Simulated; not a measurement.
# Density of states of 1T-ZnBr₂ monolayer

1T-ZnBr₂ monolayer, a = 3.677 Å in the plane. A PBEsol calculation by the program (a plane-wave cutoff of 420 eV and 12 × 12 × 1 k-points). The curves are smoothed (Gaussian, σ = 0.12 eV). Zero is the top of the valence band. Much of the empty weight without a curve is what the projection leaves unassigned; the run counts them as Zn 4p, though other empty shells have a part in them.

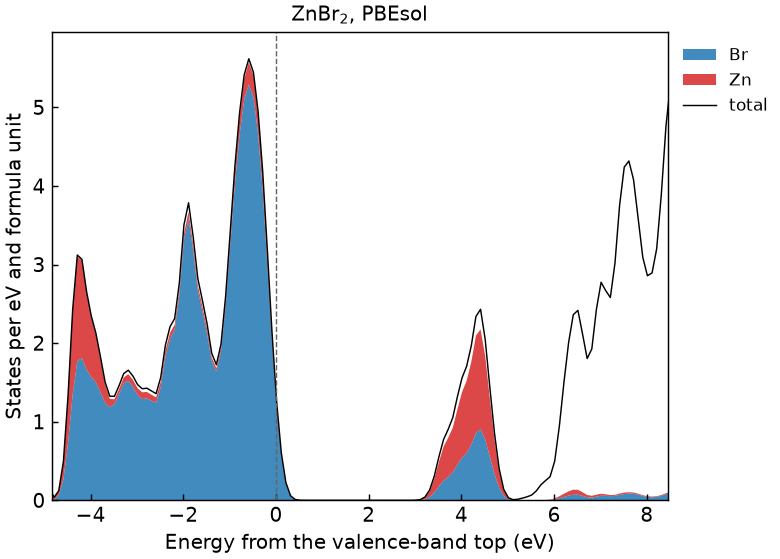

The uppermost 1 eV of the filled states is almost purely Br 4p (94 %). The gap is 3.5 eV wide. The highest peak of filled states in the plot, at about −0.6 eV, is almost purely Br 4p (94 %).

PBEsol as a rule gives too small a gap.

Cost of the run (SCF, states at listed k-points, fields at the nuclei and DOS, PBEsol, ZnBr2, 3 atoms, k-mesh 12×12×1, cutoff 420 eV): 5.7 s of wall time on 8 threads of Arm Neoverse N1, shared host.
